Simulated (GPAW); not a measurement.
## WS2 (Tungstenite, R3m): the S K absorption edge

Aim: the dependence of the S K near-edge features of WS2 (Tungstenite, R3m) on volume.

Calculated with GPAW 26.7.0; X-ray absorption from dipole matrix elements to empty bands, plane-wave PAW LDA, without spin-orbit coupling.

## (1) Starting point

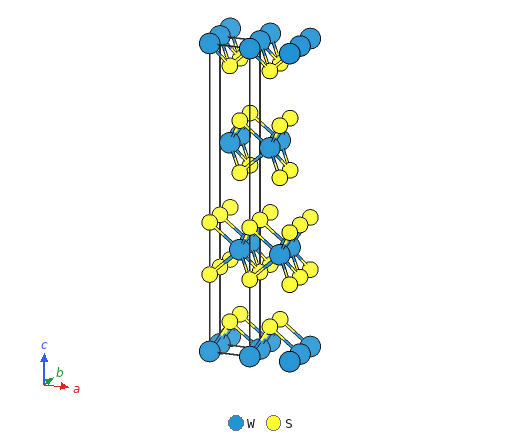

The cell as given, slightly off an axis (tungsten blue, sulfur yellow). 2×2×1 cells are drawn. This picture shows the conventional cell, with its axes. Bonds to atoms that aren't drawn are left out. Some periodic images of atoms are drawn too.

## (2) The field without a hole

The ground state comes first: it tells whether the system has a gap, which decides how the excited electron is treated.

scf.py

```python
import numpy as np
from ase import Atoms
from ase.parallel import parprint, paropen
from gpaw import GPAW, PW, FermiDirac, Mixer, MixerDif, setup_paths
from gpaw.test import gen
setup_paths.insert(0, '.')
gen('S', name='nch1s', xcname='LDA', corehole=(1, 0, 0), write_xml=True)
from gpaw.mpi import world
world.barrier()

atoms = Atoms('WS2',
    cell=[[1.579, 0.91163608, 6.16333333],
     [-1.579, 0.91163608, 6.16333333],
     [0, -1.82327215, 6.16333333]],
    scaled_positions=[[0, 0, 0],
     [0.581, 0.581, 0.581],
     [0.7503, 0.7503, 0.7503]],
    pbc=True)
atoms.calc = calc = GPAW(legacy_gpaw=True, mode=PW(430, force_complex_dtype=True), xc='LDA', setups={1: 'nch1s'},
    kpts={'size': (9, 9, 9), 'gamma': True}, occupations=FermiDirac(0.05),
    charge=0, mixer=Mixer(0.1, 5, 50), maxiter=150,
    convergence={'density': 0.0001, 'eigenstates': 1e-6}, txt='scf.txt')
energy = atoms.get_potential_energy() + calc.get_reference_energy()
ef = calc.get_fermi_level()
out = dict(energy=energy, fermi=ef, forces=atoms.get_forces().tolist())
parprint(f'all-electron energy {energy:.4f} eV, Fermi level {ef:.4f} eV')
ev = np.array([[calc.get_eigenvalues(k, s) for k in range(len(calc.get_ibz_k_points()))] for s in range(calc.get_number_of_spins())])
out['homo'], out['lumo'], out['counts'] = ev[ev < ef].max(), ev[ev > ef].min(), sorted(set((ev < ef).sum((0, 2)).tolist()))
out['filled'] = (ev[:, 0] < ef).sum(1).tolist()
import json
with paropen('out.json', 'w') as f:
    json.dump(out, f)
```

Started as:

```bash
$ OMP_NUM_THREADS=1 mpirun -n 4 gpaw python scf.py
```

Numbers of over 12 decimals in the logs are rounded to 6 here.

Output:

```text
Input parameters:
  convergence: {density: 0.0001,
                eigenstates: 1e-06}
  kpts: {gamma: True,
         size: (9, 9, 9)}
  maxiter: 150
  mixer: {backend: pulay,
          beta: 0.1,
          method: separate,
          nmaxold: 5,
          weight: 50}
  mode: {ecut: 430.0,
         force_complex_dtype: True,
         name: pw}
  occupations: {fixmagmom: False,
                name: fermi-dirac,
                width: 0.05}
  setups: {1: nch1s}

Initialize ...

[... PAW data sets ...]

Reference energy: -460165.274101  # eV

Spin-paired calculation

[... convergence settings ...]
Symmetries present (total): 2
  [... symmetry matrices ...]

729 k-points: 9 x 9 x 9 Monkhorst-Pack grid
205 k-points in the irreducible part of the Brillouin zone
       k-points in crystal coordinates                weights
   0:     0.00000000    0.00000000    0.00000000          1/729
   1:     0.00000000    0.00000000    0.11111111          2/729
   2:     0.00000000    0.00000000    0.22222222          2/729
   3:     0.00000000    0.00000000    0.33333333          2/729
   4:     0.00000000    0.00000000    0.44444444          2/729
   5:     0.11111111   -0.11111111    0.00000000          2/729
   6:     0.11111111   -0.11111111    0.11111111          4/729
   7:     0.11111111   -0.11111111    0.22222222          4/729
   8:     0.11111111   -0.11111111    0.33333333          4/729
   9:     0.11111111   -0.11111111    0.44444444          4/729
          ...
 204:     0.44444444    0.44444444    0.44444444          2/729

Wave functions: Plane wave expansion
  Cutoff energy: 430.000 eV
  Number of coefficients (min, max): 1066, 1095
  Pulay-stress correction: 0.000000 eV/Ang^3 (de/decut=0.000000)
  Using FFTW library
  Wavefunction extrapolation:
    Improved wavefunction reuse through dual PAW basis

Occupation numbers: Fermi-Dirac:
  width: 0.0500  # eV

Eigensolver
   Davidson(niter=2)

Densities:
  Coarse grid: 32*32*32 grid
  Fine grid: 64*64*64 grid
  Total Charge: 0.000000

Density mixing:
  Method: separate
  Backend: pulay
  Linear mixing parameter: 0.1
  old densities: 5
  Width of damping distribution: 1.1
  Damping of long wavelength oscillations: 50

[... Hamiltonian set-up ...]
Number of atoms: 3
Number of atomic orbitals: 21
Number of bands in calculation: 20
Number of valence electrons: 26
Bands to converge: occupied

... initialized

Initializing position-dependent things.

Density initialized from atomic densities
Creating initial wave functions:
  20 bands from LCAO basis set

       S

       S

       W

Atomic positions and initial magnetic moments

Positions:
   0 W      0.000000    0.000000    0.000000    ( 0.0000,  0.0000,  0.0000)
   1 S      0.000000    0.000000   10.742690    ( 0.0000,  0.0000,  0.0000)
   2 S      0.000000    0.000000   13.873047    ( 0.0000,  0.0000,  0.0000)

Unit cell:
           periodic     x           y           z      points  spacing
  1. axis:    yes    1.579000    0.911636    6.163333    32     0.0845
  2. axis:    yes   -1.579000    0.911636    6.163333    32     0.0845
  3. axis:    yes    0.000000   -1.823272    6.163333    32     0.0845

  Lengths:   6.427363   6.427363   6.427363
  Angles:   28.442674  28.442674  28.442674

Effective grid spacing dv^(1/3) = 0.1176

iter:   1   -25.236457
iter:   2   -25.181059   -1.12  -1.24
iter:   3   -24.929810   -1.60  -1.29
iter:   4   -24.924644   -2.71  -1.62
iter:   5   -24.935676c  -2.63  -1.71
iter:   6   -24.919616   -3.06  -2.09
iter:   7   -24.919134   -4.25  -2.56
iter:   8   -24.918743c  -4.88  -2.63
iter:   9   -24.918270c  -3.77  -2.71
iter:  10   -24.918097c  -5.39  -3.05
iter:  11   -24.918072c  -5.16  -3.44
iter:  12   -24.918069c  -6.27c -3.84
iter:  13   -24.918068c  -7.01c -4.05c

Converged after 13 iterations.

Dipole moment: (0.000000, -0.000000, 17.149187) |e|*Ang

Energy contributions relative to reference atoms: (reference = -460165.274101)

Kinetic:        +15.245852
Potential:      -16.908551
External:        +0.000000
XC:             -23.251830
Entropy (-ST):   -0.000001
Local:           -0.003539
SIC:             +0.000000
--------------------------
Free energy:    -24.918068
Extrapolated:   -24.918068

Showing only first 2 kpts
 Kpt  Band  Eigenvalues  Occupancy
  0    11      7.04328    2.00000
  0    12      7.34498    2.00000
  0    13     10.75296    0.00000
  0    14     10.75296    0.00000

  1    11      7.13146    2.00000
  1    12      7.45901    2.00000
  1    13     10.44418    0.00000
  1    14     10.78509    0.00000

Fermi level: 9.05056

Gap: 1.066 eV
Transition (v -> c):
  (s=0, k=204, n=12, [0.44, 0.44, 0.44]) -> (s=0, k=45, n=13, [0.22, 0.00, -0.11])
Direct/indirect transitions are different
Direct gap: 1.879 eV
Transition at: (s=0, k=147, n=12, [0.44, -0.22, 0.11])

Forces in eV/Ang:
  0 W     0.00000    0.00000   -0.57985
  1 S     0.00000    0.00001    0.62085
  2 S     0.00000    0.00001   -0.03863
Scalar-relativistic atomic LDA calculation for S (Sulfur, Z=16)
Core hole in 1s state (1s occupation: 2.0)
450 radial gridpoints.
|------------------------------------------------|
|------------------------------------------------|
[... the atom generator's iteration count ...]

Energy contributions:
-------------------------
Kinetic:     +398.923399
XC:           -24.210329
Potential:   -772.509196
-------------------------
Total:       -397.796126

state      eigenvalue         ekin         rmax
-----------------------------------------------
1s^2.0 :   -88.078630   121.519046        0.063
2s^2.0 :    -7.745453    18.438857        0.389
2p^6.0 :    -5.751715    17.606302        0.325
3s^2.0 :    -0.634959     2.788351        1.406
3p^4.0 :    -0.261139     1.948270        1.598
-----------------------------------------------
(units: Bohr and Hartree)

Generating PAW setup
Kinetic energy of the core from tauc = 386.637961
Cutoffs:
rc(s)=1.840
rc(p)=1.850
rc(d)=1.700
rc(vbar)=1.720
rc(comp)=1.430
rc(nct)=1.850

Kinetic energy of the core states: 385.553617
Charge: 0.0
Core electrons: 10.0
Valence electrons: 6.0
Pseudo-core charge: 0.059824
Shape function alpha=4.890
Pseudo-electron charge 6.430847
state    eigenvalue         norm
--------------------------------
3s(2) :    -0.634959     1.191395
*s    :     0.365041
3p(4) :    -0.261139     0.997058
*p    :     0.738861
*d    :     0.000000
--------------------------------

Diagonalizing with gridspacing h=0.050

state   all-electron     PAW
-------------------------------
3s:      -0.634959    -0.635587
3p:      -0.261139    -0.261554
*d:                    0.043150
*f:                    0.074695
-------------------------------
all-electron energy -460190.1922 eV, Fermi level 9.0506 eV
```

The job ended after 46 s (4 MPI ranks of Arm Neoverse V1, shared host; peak memory 0.24 GiB; 3.1 min of CPU time).

The mesh shows a gap of 1.07 eV, so the hole is first treated in a charged cell, without the excited electron.

## (3) Supercell without a hole, the energy reference

The photon energy needs a difference of total energies, so the cell and mesh of the coming hole run are first run without a hole.

scf.py, as its differences from that of step 2:

```diff
@@ -10,12 +10,18 @@
 
-atoms = Atoms('WS2',
-    cell=[[1.579, 0.91163608, 6.16333333],
-     [-1.579, 0.91163608, 6.16333333],
-     [0, -1.82327215, 6.16333333]],
+atoms = Atoms('W3S6',
+    cell=[[-4.737, -2.73490823, 0],
+     [4.737, -2.73490823, 0],
+     [1.579, 0.91163608, 6.16333333]],
     scaled_positions=[[0, 0, 0],
-     [0.581, 0.581, 0.581],
-     [0.7503, 0.7503, 0.7503]],
+     [0.66666667, 0.33333333, 0],
+     [0.33333333, 0.66666667, 0],
+     [0.581, 0, 0.743],
+     [0.24766667, 0.33333333, 0.743],
+     [0.91433333, 0.66666667, 0.743],
+     [0.7503, 0, 0.2509],
+     [0.41696667, 0.33333333, 0.2509],
+     [0.08363333, 0.66666667, 0.2509]],
     pbc=True)
-atoms.calc = calc = GPAW(legacy_gpaw=True, mode=PW(430, force_complex_dtype=True), xc='LDA', setups={1: 'nch1s'},
-    kpts={'size': (9, 9, 9), 'gamma': True}, occupations=FermiDirac(0.05),
+atoms.calc = calc = GPAW(legacy_gpaw=True, mode=PW(430, force_complex_dtype=True), xc='LDA', setups={3: 'nch1s'},
+    kpts={'size': (4, 4, 3), 'gamma': True}, occupations=FermiDirac(0.02),
     charge=0, mixer=Mixer(0.1, 5, 50), maxiter=150,
```

Output:

```text
Input parameters:
  convergence: {density: 0.0001,
                eigenstates: 1e-06}
  kpts: {gamma: True,
         size: (4, 4, 3)}
  maxiter: 150
  mixer: {backend: pulay,
          beta: 0.1,
          method: separate,
          nmaxold: 5,
          weight: 50}
  mode: {ecut: 430.0,
         force_complex_dtype: True,
         name: pw}
  occupations: {fixmagmom: False,
                name: fermi-dirac,
[...]
3s(2) :    -0.634959     1.191395
*s    :     0.365041
3p(4) :    -0.261139     0.997058
*p    :     0.738861
*d    :     0.000000
--------------------------------

Diagonalizing with gridspacing h=0.050

state   all-electron     PAW
-------------------------------
3s:      -0.634959    -0.635587
3p:      -0.261139    -0.261554
*d:                    0.043150
*f:                    0.074695
-------------------------------
all-electron energy -1380570.5710 eV, Fermi level 9.0574 eV
[key lines of the parts left out:]
Converged after 15 iterations.
Dipole moment: (0.114848, 0.066307, -0.091633) |e|*Ang
Free energy:    -74.748663
Fermi level: 9.05742
```

Wall time 35 s (4 MPI ranks); peak memory 0.24 GiB; 2.3 min of CPU time.

Reference energy: -1380570.571 eV with the cores included.

[end of part 1 of 4]

[Banner, clock and machine lines of the logs are left out without a mark of their own.]

[Logs are printed without paths, hosts, clocks, repeated set-up lines and the standing remarks that a program may print on its own settings, such as how far it seeks lower states.]

[Hosts, paths, dates, database ids (printed as entryN), source tags and the programs' standing remarks are cut or masked in the printed files.]

[Lists of maxima count a maximum above −3 eV only where it reaches 4 % of the highest in the window and stands out from its surroundings by 2 % of it (1.5 % where it reaches 55 %); shoulders and weaker maxima are passed over, and of the rest the first, up to two pre-edge ones and the few strongest are named.]
